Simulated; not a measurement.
**CeBRh3 (Pm-3m): phonon-mediated transition temperature**

Aim: the phonon-mediated transition temperature of CeBRh3 (Pm-3m) at ambient pressure, over a range of μ*. The cell shown first is a relaxed one, from steps not shown here.

Main program and level: unnamed code; DFT PBEsol, scalar-relativistic, plane waves, PAW, the trivalent lanthanide norm-conserving with 4f in the core; PAW set nc+soft_1.

## 1. The cell after earlier relaxation steps

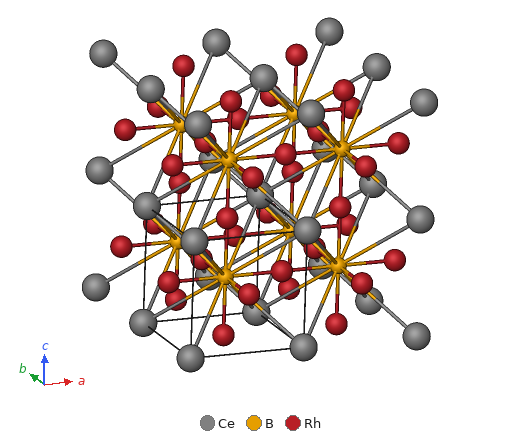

Start, viewed slightly off an axis; cerium grey, boron orange, rhodium red. 2×2×2 cells are drawn. Some periodic images of atoms are drawn too.

Coordinates:

```cif
data_structure
_symmetry_space_group_name_H-M 'P 1'
_symmetry_Int_Tables_number 1
_cell_length_a 4.2315
_cell_length_b 4.2315
_cell_length_c 4.2315
_cell_angle_alpha 90.000
_cell_angle_beta 90.000
_cell_angle_gamma 90.000
_cell_volume 75.77
loop_
_atom_site_label
_atom_site_type_symbol
_atom_site_fract_x
_atom_site_fract_y
_atom_site_fract_z
_atom_site_occupancy
Ce1 Ce 0.00000 0.00000 0.00000 1
B2 B 0.50000 0.50000 0.50000 1
Rh3 Rh 0.00000 0.50000 0.50000 1
Rh4 Rh 0.50000 0.00000 0.50000 1
Rh5 Rh 0.50000 0.50000 0.00000 1
```

## 2. Coupling and resistivity: q 2×2×2, k 6×6×6, scattering 8×8×8

The run that gives the couplings also evaluates McMillan's and Allen and Dynes's formulas and, where asked, the Eliashberg equations, over a range of μ*.

Input file input.yaml:

```yaml
crystal:
  lattice:
    - [4.2315271803, 0.0, 0.0]
    - [0.0, 4.2315271803, 0.0]
    - [0.0, 0.0, 4.2315271803]
  atoms:
    - { symbol: Ce, position: [0.0, 0.0, 0.0] }
    - { symbol: B, position: [0.5, 0.5, 0.5] }
    - { symbol: Rh, position: [0.0, 0.5, 0.5] }
    - { symbol: Rh, position: [0.5, 0.0, 0.5] }
    - { symbol: Rh, position: [0.5, 0.5, 0.0] }
kpoints:
  mp_grid: { grid: [6, 6, 6] }
hamiltonian:
  xc: pbesol
  pseudopotentials:
    kind: paw
    paw:
      Ce: "pseudopotentials/pbe/nc/lanthanide_3plus/Ce.nc.paw"
      folder: soft_1
    xc_functional: pbe
scf:
  occupations: { method: methfessel_paxton, width: 0.2 }
output:
  eigenvalues: true
phonons:
  method: dfpt
  qmesh: [2, 2, 2]
  temperatures: { t_max: 1000, t_step: 50 }
  qpath:
    path:
      - [[0.0, 0.0, 0.0], [0.0, 0.5, 0.0], [0.5, 0.5, 0.0], [0.0, 0.0, 0.0], [0.5, 0.5, 0.5], [0.0, 0.5, 0.0]]
      - [[0.5, 0.5, 0.5], [0.5, 0.5, 0.0]]
    npoints: 10
  electrical_resistivity:
    mesh: [8, 8, 8]
    temperatures: [20.0, 50.0, 80.0, 100.0, 150.0, 200.0, 273.0, 300.0, 400.0, 500.0, 600.0, 800.0]
  superconductivity: { mesh: [8, 8, 8] }
```

Started as:

```sh
> dft run input.yaml --threads 8 --pin off --max-ram 20480MiB --backend cpu --events-out ev --progress --plain --runs-dir out
```

Numbers of over 12 decimals in the logs are rounded to 6 here.

Log:

```text
Ce: read from a norm-conserving record beside PAW files; such a site has no one-centre terms, and under a hybrid no exact exchange with its core (scaled_semilocal), whatever hamiltonian.pseudopotentials.frozen_core_exchange says
Engine: dft, aarch64-unknown-linux-gnu
Pseudopotentials: kind: paw
Pseudopotential: Ce, nc, valence charge 11, recommended cutoff 653.07327 eV (normal), <dir>
Pseudopotential: B, paw, valence charge 3, recommended cutoff 420 eV (normal), soft_1/B.paw
Pseudopotential: Rh, paw, valence charge 17, recommended cutoff 420 eV (normal), soft_1/Rh.paw
Functional definition: PBEsol
  exchange = pbesol_x
  correlation = pbesol_c
Crystal: 5 atoms, lattice volume = 75.769 Å³
Basis set: ecut = 653.07327 eV, 2897 PW (Γ), exchange–correlation on 72×72×72 points (8 copies of the dense FFT grid, shifted against one another)
Bands: 39, of which v1, the nominal top of the filled ones, is band 33 counted from 1 (32 counted from 0)
Symmetry: 48 space group operations
k-points: 20 of 216
Non-local potential: Ce, projectors of the file, l = 0: 2, l = 1: 2, l = 2: 2, l = 3: 1
Non-local potential: B, projectors of the file, l = 0: 2, l = 1: 2, l = 2: 1
Non-local potential: Rh, projectors of the file, l = 0: 3, l = 1: 2, l = 2: 2, l = 3: 1
PAW form: soft (Blöchl's): semilocal exchange-correlation on the pseudo side does not see the compensation charge
PAW frozen core: B, regenerated for the run's functional, and the local potential with it (the file was generated under x = pbe(κ = 0.804, μ = 0.219515), c = pbe(β = 0.066725))
PAW frozen core: Rh, regenerated for the run's functional, and the local potential with it (the file was generated under x = pbe(κ = 0.804, μ = 0.219515), c = pbe(β = 0.066725))
PAW one-centre angular grid: B, 110 points (default); XC on 64 Gauss nodes
PAW one-centre angular grid: Rh, 590 points (default); XC on 64 Gauss nodes
Initial density: superposition of atomic densities (chi_scale 0.1, normalization cell, long waves kept (reshape's long-wave potential 0.00 eV rms))
Initial wavefunctions: pseudopotential atomic-orbital guess
Functional: x = pbesol(κ = 0.804, μ = 0.123457), c = pbesol(β = 0.046)
SCF iter   1: F=—  HF=-20150.946115 eV  |F-HF|=—  |Δ(HF+E_count)|=         —  Δρ=2.05e-1  dr2=4.82e1  ethr=3.10e-3  ⟨swp⟩=4.9  Hψ=2478  notcnv=0
preconditioner: auto → Kerker (q_TF=auto, 2.659 Å⁻¹)  [metal: Δε(μ)=0.015 eV  Ē_g=7.799 eV  σ=0.200 eV  W_gap=0.06  n_scr=26 (ndim 8)  ℏωp=26.6 eV  f_vac=0.000  D(μ)=3.23/eV (n_scr^D=26)]
SCF iter   2: F=—  HF=-20143.801010 eV  |F-HF|=—  |Δ(HF+E_count)|=    7.15e0  S|Δr|=    0.00e0  Δρ=7.40e-2  dr2=6.36e0  ethr=3.10e-3  ⟨swp⟩=3.0  Hψ=1731  notcnv=0  defer=7
SCF iter   3: F=—  HF=-20142.727223 eV  |F-HF|=—  |Δ(HF+E_count)|=    1.07e0  S|Δr|=    0.00e0  Δρ=1.24e-2  dr2=9.80e-2  ethr=3.10e-3  ⟨swp⟩=2.4  Hψ=1336  notcnv=0  defer=18
SCF iter   4: F=—  HF=-20142.711506 eV  |F-HF|=—  |Δ(HF+E_count)|=   1.57e-2  S|Δr|=    0.00e0  Δρ=1.72e-3  dr2=2.43e-3  ethr=1.51e-4  ⟨swp⟩=2.1  Hψ=1339  notcnv=0  defer=18
SCF iter   5: F=—  HF=-20142.711154 eV  |F-HF|=—  |Δ(HF+E_count)|=   3.52e-4  S|Δr|=    0.00e0  Δρ=5.55e-4  dr2=2.68e-4  ethr=3.74e-6  ⟨swp⟩=2.5  Hψ=1228  notcnv=0  defer=18
SCF iter   6: F=—  HF=-20142.711108 eV  |F-HF|=—  |Δ(HF+E_count)|=   4.59e-5  S|Δr|=    0.00e0  Δρ=1.28e-4  dr2=2.32e-5  ethr=4.12e-7  ⟨swp⟩=2.2  Hψ=1153  notcnv=0  defer=18
SCF iter   7: F=—  HF=-20142.711096 eV  |F-HF|=—  |Δ(HF+E_count)|=   1.21e-5  S|Δr|=    0.00e0  Δρ=4.24e-5  dr2=1.80e-6  ethr=3.56e-8  ⟨swp⟩=2.0  Hψ=964  notcnv=0  defer=18
SCF iter   8: F=—  HF=-20142.711101 eV  |F-HF|=—  |Δ(HF+E_count)|=   4.61e-6  S|Δr|=    0.00e0  Δρ=5.39e-6  dr2=3.36e-8  ethr=2.77e-9  ⟨swp⟩=2.0  Hψ=1134  notcnv=0  defer=18
SCF iter   9: F=—  HF=-20142.711101 eV  |F-HF|=—  |Δ(HF+E_count)|=   8.28e-9  S|Δr|=    0.00e0  Δρ=1.09e-6  dr2=1.10e-9  ethr=5.16e-11  ⟨swp⟩=2.0  Hψ=1121  notcnv=0  defer=18
SCF iter  10: F=—  HF=-20142.711101 eV  |F-HF|=—  |Δ(HF+E_count)|=  2.18e-10  S|Δr|=    0.00e0  Δρ=2.06e-7  dr2=2.77e-11  ethr=1.70e-12  ⟨swp⟩=2.0  Hψ=1140  notcnv=0  defer=18
[...]
SCF 1 converged in 11 iterations: F = -20142.711101 eV  dr2 = 2.44e-12
  greatest PAW one-centre occupation: 0.999 electrons in one spin orbital (limit 2), on the Rh atom at site 4 (counted from 0), in its partial waves of l = 0
phonons: the bands overlap, so this run is a metal and interpolates without the dipole-dipole term. If the crystal is really an insulator or semiconductor, its LO-TO splitting is missing
NSCF: frozen V_eff on 20 k-points
NSCF: frozen V_eff on 64 k-points
DFPT response loops at q = (0, 0, 0) (fractional): preconditioner auto → Kerker (q_TF=auto, 2.659 Å⁻¹) (partly filled bands, converged f_vac=0.000); β = 1.00, the filter's whole step (`scf.mixing.beta` (0.50) is not read by the response loops under this deck's `scf.mixing.preconditioner`; to damp them name `kerker` or `kerker_dos`, under which they read `scf.mixing.beta`, and type it under 1.00, their step now; both keys bind the ground state too); Broyden in place of MSR1
NSCF: frozen V_eff on 128 k-points
DFPT response loops at q = (0, 0, -0.5) (fractional): mixed as the last ones told, above
NSCF: frozen V_eff on 128 k-points
DFPT response loops at q = (0, -0.5, -0.5) (fractional): mixed as the last ones told, above
NSCF: frozen V_eff on 128 k-points
DFPT response loops at q = (-0.5, -0.5, -0.5) (fractional): mixed as the last ones told, above
[...]
SCF iter   2: F=—  HF=-20143.801010 eV  |F-HF|=—  |Δ(HF+E_count)|=    7.15e0  S|Δr|=    0.00e0  Δρ=7.40e-2  dr2=6.36e0  ethr=3.10e-3  ⟨swp⟩=3.0  Hψ=1731  notcnv=0  defer=7
SCF iter   3: F=—  HF=-20142.727223 eV  |F-HF|=—  |Δ(HF+E_count)|=    1.07e0  S|Δr|=    0.00e0  Δρ=1.24e-2  dr2=9.80e-2  ethr=3.10e-3  ⟨swp⟩=2.4  Hψ=1336  notcnv=0  defer=18
SCF iter   4: F=—  HF=-20142.711506 eV  |F-HF|=—  |Δ(HF+E_count)|=   1.57e-2  S|Δr|=    0.00e0  Δρ=1.72e-3  dr2=2.43e-3  ethr=1.51e-4  ⟨swp⟩=2.1  Hψ=1339  notcnv=0  defer=18
SCF iter   5: F=—  HF=-20142.711154 eV  |F-HF|=—  |Δ(HF+E_count)|=   3.52e-4  S|Δr|=    0.00e0  Δρ=5.55e-4  dr2=2.68e-4  ethr=3.74e-6  ⟨swp⟩=2.5  Hψ=1228  notcnv=0  defer=18
SCF iter   6: F=—  HF=-20142.711108 eV  |F-HF|=—  |Δ(HF+E_count)|=   4.59e-5  S|Δr|=    0.00e0  Δρ=1.28e-4  dr2=2.32e-5  ethr=4.12e-7  ⟨swp⟩=2.2  Hψ=1153  notcnv=0  defer=18
SCF iter   7: F=—  HF=-20142.711096 eV  |F-HF|=—  |Δ(HF+E_count)|=   1.21e-5  S|Δr|=    0.00e0  Δρ=4.24e-5  dr2=1.80e-6  ethr=3.56e-8  ⟨swp⟩=2.0  Hψ=964  notcnv=0  defer=18
[...]
600.00      4.0408e1              no      4.0408e1      4.0408e1      4.0408e1        4.3586e1          3.7436e1
    800.00      5.0627e1              no      5.0627e1      5.0627e1      5.0627e1        5.8583e1          4.6538e1
  mean free path at 20 K (of a tensor a third of its trace): 8060 nm by what each carries, 3982 by the Fermi surface alone
  Hall coefficient in a weak field at 20 K (a third of the trace): 8.341e-10 m³/C (as a tensor it moves by 33.8 % between the two finest meshes); by each state's relaxation time: 8.610e-10 m³/C; by a constant relaxation time: 4.838e-10 m³/C
  mean free path at 50 K (of a tensor a third of its trace): 205 nm by what each carries, 112 by the Fermi surface alone
  Hall coefficient in a weak field at 50 K (a third of the trace): 6.230e-10 m³/C (as a tensor it moves by 28.2 % between the two finest meshes); by each state's relaxation time: 5.785e-10 m³/C; by a constant relaxation time: 4.852e-10 m³/C
  mean free path at 80 K (of a tensor a third of its trace): 63.0 nm by what each carries, 37.4 by the Fermi surface alone
  Hall coefficient in a weak field at 80 K (a third of the trace): 5.515e-10 m³/C (as a tensor it moves by 26.9 % between the two finest meshes); by each state's relaxation time: 5.166e-10 m³/C; by a constant relaxation time: 4.877e-10 m³/C
  mean free path at 100 K (of a tensor a third of its trace): 41.3 nm by what each carries, 25.4 by the Fermi surface alone
  Hall coefficient in a weak field at 100 K (a third of the trace): 5.302e-10 m³/C (as a tensor it moves by 27.0 % between the two finest meshes); by each state's relaxation time: 5.003e-10 m³/C; by a constant relaxation time: 4.891e-10 m³/C
  mean free path at 150 K (of a tensor a third of its trace): 22.4 nm by what each carries, 14.2 by the Fermi surface alone
  Hall coefficient in a weak field at 150 K (a third of the trace): 5.129e-10 m³/C (as a tensor it moves by 26.6 % between the two finest meshes); by each state's relaxation time: 4.883e-10 m³/C; by a constant relaxation time: 4.913e-10 m³/C
  mean free path at 200 K (of a tensor a third of its trace): 15.6 nm by what each carries, 9.98 by the Fermi surface alone
  Hall coefficient in a weak field at 200 K (a third of the trace): 5.110e-10 m³/C (as a tensor it moves by 25.1 % between the two finest meshes); by each state's relaxation time: 4.883e-10 m³/C; by a constant relaxation time: 4.926e-10 m³/C
  mean free path at 273 K (of a tensor a third of its trace): 10.9 nm by what each carries, 6.99 by the Fermi surface alone
  Hall coefficient in a weak field at 273 K (a third of the trace): 5.157e-10 m³/C (as a tensor it moves by 23.1 % between the two finest meshes); by each state's relaxation time: 4.941e-10 m³/C; by a constant relaxation time: 4.943e-10 m³/C
  mean free path at 300 K (of a tensor a third of its trace): 9.92 nm by what each carries, 6.30 by the Fermi surface alone
  Hall coefficient in a weak field at 300 K (a third of the trace): 5.192e-10 m³/C (as a tensor it moves by 22.5 % between the two finest meshes); by each state's relaxation time: 4.978e-10 m³/C; by a constant relaxation time: 4.949e-10 m³/C
  mean free path at 400 K (of a tensor a third of its trace): 7.58 nm by what each carries, 4.64 by the Fermi surface alone
  Hall coefficient in a weak field at 400 K (a third of the trace): 5.445e-10 m³/C (as a tensor it moves by 22.0 % between the two finest meshes); by each state's relaxation time: 5.231e-10 m³/C; by a constant relaxation time: 4.979e-10 m³/C
  mean free path at 500 K (of a tensor a third of its trace): 6.90 nm by what each carries, 3.72 by the Fermi surface alone
  Hall coefficient in a weak field at 500 K (a third of the trace): 6.393e-10 m³/C (as a tensor it moves by 27.7 % between the two finest meshes); by each state's relaxation time: 6.315e-10 m³/C; by a constant relaxation time: 5.015e-10 m³/C
  mean free path at 600 K (of a tensor a third of its trace): 7.04 nm by what each carries, 3.14 by the Fermi surface alone
  Hall coefficient in a weak field at 600 K (a third of the trace): 8.026e-10 m³/C (as a tensor it moves by 33.8 % between the two finest meshes); by each state's relaxation time: 8.248e-10 m³/C; by a constant relaxation time: 5.056e-10 m³/C
  mean free path at 800 K (of a tensor a third of its trace): 8.72 nm by what each carries, 2.51 by the Fermi surface alone
  Hall coefficient in a weak field at 800 K (a third of the trace): 1.321e-9 m³/C (as a tensor it moves by 41.0 % between the two finest meshes); by each state's relaxation time: 1.451e-9 m³/C; by a constant relaxation time: 5.150e-10 m³/C
  the resistivity times a path that all electrons share, by the Fermi surface of the deck's mesh alone (a third of the trace): 1.271e-15 Ω·m²
  not converged in the mesh (λ; λ_tr; the resistivity at 20 K by 7.23 %; the resistivity at 50 K by 17.58 %; the resistivity at 80 K by 24.25 %; the resistivity at 100 K by 25.69 %; the resistivity at 150 K by 25.86 %; the resistivity at 200 K by 24.87 %; the resistivity at 273 K by 24.34 %; the resistivity at 300 K by 24.37 %; the resistivity at 400 K by 25.31 %; the resistivity at 500 K by 27.73 %; the resistivity  [...]
  vibrations of 8 cells: unjudged by the run; compare a larger repeat
  the changes of the potential over all sites missed a rigid shift's by 0.00 % (the site terms' by 0.01 %)
  at the force constants' own smearing the fine mesh and the k-points of their solves give squared frequencies that differ by 2.7 % of the larger at the most, at (0, -0.5, -0.5)
--- Superconductivity: potentials and phonons of a 2×2×2 supercell ---
           mesh         λ    ħω_log (meV)  μ* declared at (meV)
          8×8×8    0.2638          15.626               23.240
          4×4×4    0.1974          15.894               21.831
  λ by the species' shares of the modes' patterns: Ce 0.0586, B 0.0201, Rh 0.1851
  with the Fermi level up to 74.8 meV (the hardest mode) off, states and modes as they are: density of states 1.8344 to 2.4041 /eV of one spin and cell, λ 0.1983 to 0.3368
  transition temperature on the deck's mesh (K), isotropic and anisotropic, restricted to the Fermi surface (FSR) and over the full bandwidth (FBW), and the last with the density of states resolved in a narrower window:
        μ*   McMillan   Allen–Dynes      iso. FSR      iso. FBW    aniso. FSR    aniso. FBW  narrow window
      0.08      0.069         0.069    none_found    none_found    none_found    none_found     none_found
      0.10      0.020         0.021    none_found    none_found    none_found    none_found     none_found
      0.12      0.004         0.004    none_found    none_found    none_found    none_found     none_found
      0.13      0.001         0.001    none_found    none_found    none_found    none_found     none_found
      0.14      0.000         0.000    none_found    none_found    none_found    none_found     none_found
      0.16      0.000         0.000    none_found    none_found    none_found    none_found     none_found
      0.20      0.000         0.000    none_found    none_found    none_found    none_found     none_found
  none_found: no transition down to 0.1 K
  isotope coefficients −∂ln Tc/∂ln M under μ* = 0.13, the force constants as they are, of the isotropic transitions restricted to the Fermi surface and over the full bandwidth: Ce - and -, B - and -, Rh - and -
  not converged in the mesh (λ): between neighbouring meshes, the two finest first, λ moves by 25.18 % and the anisotropic transition temperature over the full bandwidth at μ* = 0.13 by nothing (neither mesh has one); converged means that the two finest part by at most 2.00 % and 5.00 %
  vibrations of 8 cells: unjudged by the run; compare a larger repeat
  the changes of the potential over all sites missed a rigid shift's by 0.00 % (the site terms' by 0.01 %)
  at the force constants' own smearing the fine mesh and the k-points of their solves give squared frequencies that differ by 2.7 % of the larger at the most, at (0, -0.5, -0.5)
[key lines of the parts left out:]
SCF converged after 11 iterations
Free energy (F): -20142.711101 eV
Fermi energy:    17.897375 eV
```

The job ended after 4.1 min (8 threads of Arm Neoverse V1, shared host; peak memory 3.5 GiB).

The files freeze the 4f shell of Ce into the core, so its moment is left out.

Numbers from this step:

- volume per atom: 15.15 Å³/atom
- metallic on mesh: yes
- gap on the k-mesh: 0 eV
- zero point energy: 0.2029 eV/cell
- share of imaginary modes in the plain interpolation between solved wavevectors: 0
- highest frequency, solved or plainly interpolated: 602.7 cm⁻¹
- Debye temperature (second moment): 509 K
- resistivity at 300 K: 20.17 μΩ cm
- coupling constant λ: 0.2638
- density of states at the Fermi level: 2.028 states/eV a spin and cell
- log mean phonon energy ħω_log: 15.63 meV
- transport coupling constant λ_tr: 0.2891, 0.2891, 0.2891 (xx, yy, zz)
- Drude plasma energy: 4.032, 4.032, 4.032 eV (xx, yy, zz)
- resistivity times mean free path: 12.71, 12.71, 12.71 × 10⁻¹⁶ Ω m² (xx, yy, zz)
- second-moment phonon energy ħω₂: 23.24 meV

An empty cell: under 1 mK by a formula, or no transition down to the floor of the Eliashberg search. Transition temperatures:

```csv
μ*,McMillan Tc (K),Allen–Dynes Tc (K)
0.08,0.0686,0.0692
0.1,0.0203,0.0205
0.12,0.00383,0.00386
0.13,0.00128,0.00129
0.14,-,-
0.16,-,-
0.2,-,-
```

[end of part 1 of 2]

[Logs are printed without paths, hosts, clocks, repeated set-up lines and the standing remarks that a program may print on its own settings, such as how far it seeks lower states.]

[Hosts, paths, dates, database ids (printed as entryN), source tags and the programs' standing remarks are cut or masked in the printed files.]
